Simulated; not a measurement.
# Single-point calculation, with input and output: Si3N4

System: Si3N4 (P6₃/m, 14 atoms in the cell).
Method: DFT PBE, scalar-relativistic, plane waves, PAW, no spin polarisation.

The structure derives from a Materials Project entry. It belongs to a series of runs on one base structure; here: structure listed in a database for this formula (P6_3/m, No. 176). Figures and captions count atoms from 1; the log counts them from 0 in places.

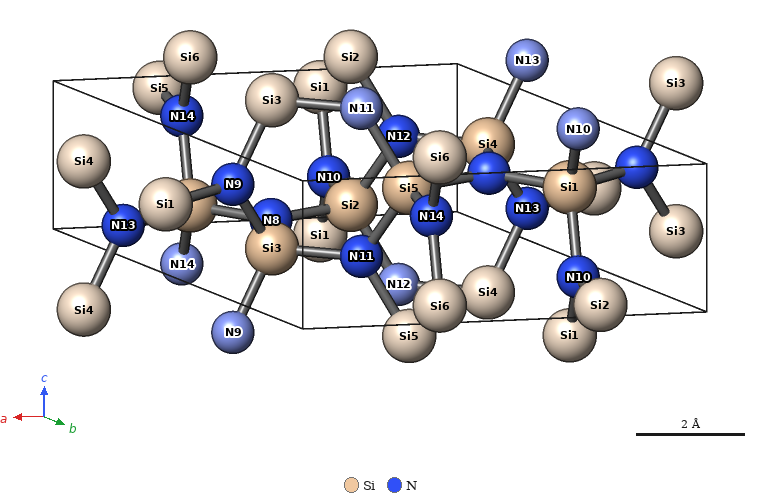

The structure as given in the input (ball-and-stick view of the cell of the calculation, seen at an oblique angle; neighbours outside the cell are drawn fainter; atoms are numbered from 1 in the order of the input). Near neighbours in the crystal (not all of them lie inside the picture): Si has 4 N at 1.73 to 1.74 Å; N has 3 Si at 1.73 to 1.74 Å.

Key numbers

| quantity | value |
| --- | --- |
| outcome | converged |
| space group (tolerance 0.01 Å) | P6₃/m (176) |
| electrons treated | 64 |
| free energy | −6901.7481 eV |
| Fermi energy | 10.474 eV |
| gap on the k-point mesh | 4.34 eV |
| pressure | 5.72 GPa |
| largest force (length of the vector) | 0.048 eV/Å |
| hardware | 1 thread of Intel Xeon (Granite Rapids), 192 GiB of memory available, shared host |
| wall time | 2.7 s |
| peak memory | 0.43 GiB |

The cell is under a pressure of 5.7 GPa at this level, so it is not at its equilibrium volume.

Input
```yaml
crystal:
  lattice:
    - [7.6045444357, 0.0, 0.0]
    - [-3.8022722179, 6.5857286656, 0.0]
    - [0.0, 0.0, 2.90519908]
  atoms:
    - { symbol: Si, position: [0.23108243, 0.82494615, 0.75] }
    - { symbol: Si, position: [0.40613628, 0.23108243, 0.25] }
    - { symbol: Si, position: [0.82494615, 0.59386372, 0.25] }
    - { symbol: Si, position: [0.17505385, 0.40613628, 0.75] }
    - { symbol: Si, position: [0.59386372, 0.76891757, 0.75] }
    - { symbol: Si, position: [0.76891757, 0.17505385, 0.25] }
    - { symbol: "N", position: [0.33333333, 0.66666667, 0.75] }
    - { symbol: "N", position: [0.66666667, 0.33333333, 0.25] }
    - { symbol: "N", position: [0.96919449, 0.6698534, 0.75] }
    - { symbol: "N", position: [0.29934109, 0.96919449, 0.25] }
    - { symbol: "N", position: [0.6698534, 0.70065891, 0.25] }
    - { symbol: "N", position: [0.3301466, 0.29934109, 0.75] }
    - { symbol: "N", position: [0.03080551, 0.3301466, 0.25] }
    - { symbol: "N", position: [0.70065891, 0.03080551, 0.75] }
basis:
  ecutwfc: 420
kpoints:
  mp_grid: { grid: [3, 3, 6] }
hamiltonian:
  xc: pbe
scf:
  occupations: { method: gaussian, width: 0.1 }
  lower_state_search: "off"
output:
  forces: true
  stress: true
  eigenvalues: true
```

Launched with:
```bash
dft run input.yaml --threads 1 --pin off --max-ram 2560MiB --backend cpu --events-out ev --progress --plain --runs-dir out
```

Output
```
Engine: dft, x86_64-unknown-linux-gnu
Pseudopotentials: kind: paw
Pseudopotential: Si, paw, valence charge 4, recommended cutoff 420 eV (normal), Si.paw
Pseudopotential: N, paw, valence charge 5, recommended cutoff 420 eV (normal), N.paw
Functional definition: PBE
  parameter kappa = 0.804
  parameter beta = 0.06672455060314922
  exchange = pbe_x(kappa = kappa, mu = beta*pi^2/3)
  correlation = pbe_c(beta = beta)
Crystal: 14 atoms, lattice volume = 145.497 Å³
Basis set: ecut = 420 eV, 2823 PW (Γ), exchange–correlation on 108×108×40 points (8 copies of the dense FFT grid, shifted against one another)
Bands: 46, of which v1, the nominal top of the filled ones, is band 32 counted from 1 (31 counted from 0)
Symmetry: 12 space group operations
Space group: P63/m (ITA 176), of the structure as read, at distance tolerance 5.3e-5 Å
k-points: 12 of 54
Non-local potential: Si, projectors of the file, l = 0: 2, l = 1: 2, l = 2: 2
Non-local potential: N, projectors of the file, l = 0: 2, l = 1: 2, l = 2: 1
PAW form: soft (Blöchl's): semilocal exchange-correlation on the pseudo side does not see the compensation charge
PAW one-centre angular grid: Si, 110 points (default); XC on 64 Gauss nodes
PAW one-centre angular grid: N, 110 points (default); XC on 64 Gauss nodes
Initial density: superposition of atomic densities (neutral atoms: chi_scale 0, normalization atom), corrected by the library's trained network
Initial wavefunctions: pseudopotential atomic-orbital guess
Functional: x = pbe(κ = 0.804, μ = 0.2195149727645171), c = pbe(β = 0.06672455060314922)
SCF iter   1: F=—  HF=-6901.744983 eV  |F-HF|=—  |Δ(HF+E_count)|=         —  Δρ=1.51e-3  dr2=1.05e-3  ethr=1.77e-3  ⟨swp⟩=7.7  Hψ=2912  notcnv=0
preconditioner: auto → Resta (q_TF=auto, 2.379 Å⁻¹)  ε∞=3.9  [insulator: Δε(μ)=4.340 eV  Ē_g=14.358 eV  σ=0.100 eV  W_gap=1.00  n_scr=32 (ndim 8)  ℏωp=24.6 eV  f_vac=0.034  D(μ)=0.00/eV (n_scr^D=0)  ε∞_Penn≈3.9]
SCF iter   2: F=—  HF=-6901.747385 eV  |F-HF|=—  |Δ(HF+E_count)|=   2.40e-3  Δρ=8.46e-4  dr2=4.12e-4  ethr=1.64e-6  ⟨swp⟩=2.8  Hψ=1119  notcnv=0  defer=1
SCF iter   3: F=—  HF=-6901.748200 eV  |F-HF|=—  |Δ(HF+E_count)|=   8.15e-4  Δρ=1.50e-4  dr2=2.73e-5  ethr=6.43e-7  ⟨swp⟩=2.0  Hψ=818  notcnv=0
automatic band count: iteration 3 solves 41 bands in place of 46: the levels show a gap, and the empty bands left out lie too high to hold charge; the band table lists the bands solved (type scf.n_extra_bands for more)
SCF iter   4: F=—  HF=-6901.748137 eV  |F-HF|=—  |Δ(HF+E_count)|=   6.35e-5  Δρ=6.11e-5  dr2=5.12e-6  ethr=4.27e-8  ⟨swp⟩=2.1  Hψ=803  notcnv=0
SCF iter   5: F=—  HF=-6901.748141 eV  |F-HF|=—  |Δ(HF+E_count)|=   4.04e-6  Δρ=2.90e-5  dr2=1.41e-6  ethr=8.01e-9  ⟨swp⟩=2.4  Hψ=777  notcnv=0
SCF iter   6: F=-6901.748142 eV  HF=-6901.748142 eV  |F-HF|=1.17e-7  |Δ(HF+E_count)|=   1.33e-6  Δρ=5.61e-6  dr2=6.98e-8  ethr=1.56e-10  ⟨swp⟩=8.2  Hψ=2588  notcnv=0
SCF 1 converged in 6 iterations: F = -6901.748142 eV  dr2 = 6.98e-8
  greatest PAW one-centre occupation: 0.792 electrons in one spin orbital (limit 2), on the N atom at site 7 (counted from 0), in its partial waves of l = 0
```

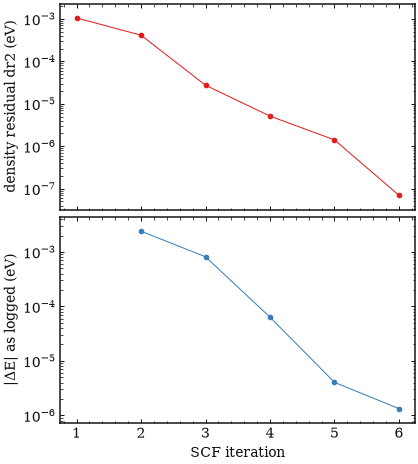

Convergence of the self-consistent field: density residual dr2 and size of the energy change against the SCF iteration. The residual falls at every step.

```
SCF converged after 6 iterations
Free energy (F): -6901.748142 eV
Harris-Foulkes:  -6901.748142 eV  (|F-HF|=1.17e-7)
Internal energy: -6901.748142 eV  (E = F + TS)
E sigma→0 (E₀):  -6901.748142 eV
Fermi energy:    10.474034 eV
--- Per-component energies (eV) ---
  E_band       = 63.988633
  E_kinetic    = 1355.167784
  E_local      = -2152.446404  (includes V_loc(G=0)·N_el)
  E_nonlocal   = 510.433288
  E_hartree    = 719.406944
  E_xc         = -828.008587
  E_vxc        = -913.415151  (∫ρ·V_xc dr)
  E_paw        = -4100.912331  (= ΣΔE_a)
  E_vpaw       = -174.557385  (= ΣTr[D̂ρ^β])
  E_aug_tail   = 0.000832  (compensation charges beyond the density's cutoff)
  E_ewald      = -2405.389670
  E_smearing   = -0.000000  (= −TS)
  E_closure    = -0.000000  (closes the sum)
  Σ components = -6901.748142   (vs F -6901.748142, Δ=0.00e0)
--- Forces (eV/Å), atoms counted from 1 ---
  atom   1  Si     0.00874565     0.04679264     0.00000000
  atom   2  Si    -0.03615079     0.03097027     0.00000000
  atom   3  Si     0.04489644     0.01582237     0.00000000
  atom   4  Si    -0.04489644    -0.01582237     0.00000000
  atom   5  Si     0.03615079    -0.03097027     0.00000000
  atom   6  Si    -0.00874565    -0.04679264     0.00000000
  atom   7  N     -0.00000000     0.00000000     0.00000000
  atom   8  N      0.00000000    -0.00000000     0.00000000
  atom   9  N      0.01165899     0.00880299     0.00000000
  atom  10  N     -0.00179412     0.01449847     0.00000000
  atom  11  N      0.01345310    -0.00569549     0.00000000
  atom  12  N     -0.01345310     0.00569549     0.00000000
  atom  13  N     -0.01165899    -0.00880299     0.00000000
  atom  14  N      0.00179412    -0.01449847     0.00000000
  max |Σ_I F_I| component: 1.73e-17 eV/Å
--- Stress (GPa, compression-positive) ---
        5.677114       0.000001       0.000000
       -0.000001       5.677114       0.000000
        0.000000       0.000000       5.817902
  P = ⅓ Tr σ = 5.7240 GPa (57.240 kbar)
--- Band table (eV; the first three rows and the last of 12) ---
  k-point 0: bands = ["-9.9351", "-8.4719", "-8.4719", "-7.8414", "-7.6947", "-7.6947", "-6.4522", "-6.1321", "0.2086", "0.2086", "0.2868", "0.9427", "0.9427", "2.4593", "2.4593", "3.3322", "3.7260", "4.2433", "4.2433", "4.4115", "4.4115", "4.9813", "4.9813", "5.0083", "5.5181", "6.7470", "6.7470", "7.0133", "7.0133", "7.8330", "7.9014", "8.0953", "12.6420", "13.0576", "13.2067", "13.2067", "13.5248", "13.5248", "14.2614", "15.8015", "16.3422"]
  k-point 1: bands = ["-9.6032", "-8.1751", "-8.1751", "-7.6135", "-7.4419", "-7.4419", "-6.3262", "-6.0954", "0.2106", "0.2106", "0.4978", "0.9607", "0.9607", "2.4977", "2.5462", "2.5462", "3.2693", "3.3730", "3.3730", "3.5076", "3.5076", "4.5135", "4.7186", "4.8846", "4.8846", "6.6754", "6.6754", "6.8426", "7.0383", "7.0383", "7.1518", "8.3045", "14.0591", "14.2738", "14.2738", "14.4918", "14.5588", "14.5588", "14.7965", "15.8791", "15.9676"]
  k-point 2: bands = ["-8.6831", "-7.4075", "-7.4075", "-7.1227", "-6.8712", "-6.8712", "-6.2045", "-6.1079", "-0.4766", "-0.4766", "0.1016", "0.1016", "0.8836", "1.0745", "2.0364", "2.5941", "2.5941", "2.7477", "2.7477", "2.9235", "3.3623", "3.3623", "4.6364", "4.6364", "4.9160", "5.4607", "6.4394", "6.5895", "6.5895", "6.8613", "6.8613", "7.9720", "13.3683", "13.3683", "14.2726", "14.2726", "15.3545", "15.7053", "15.7666", "16.1485", "16.1485"]
  k-point 11: bands = ["-7.4008", "-7.4008", "-6.8099", "-6.8099", "-6.7901", "-6.7901", "-6.1308", "-6.1308", "-0.8465", "-0.8465", "-0.2163", "-0.2163", "0.0190", "0.0190", "1.7947", "1.7947", "2.0997", "2.0997", "3.4633", "3.4633", "3.6967", "3.6967", "3.9339", "3.9339", "5.5508", "5.5508", "6.3937", "6.3937", "6.8930", "6.8930", "7.1881", "7.1881", "13.3300", "13.3300", "14.1525", "14.1525", "14.4755", "14.4755", "14.7156", "14.7156", "14.9336"]
```
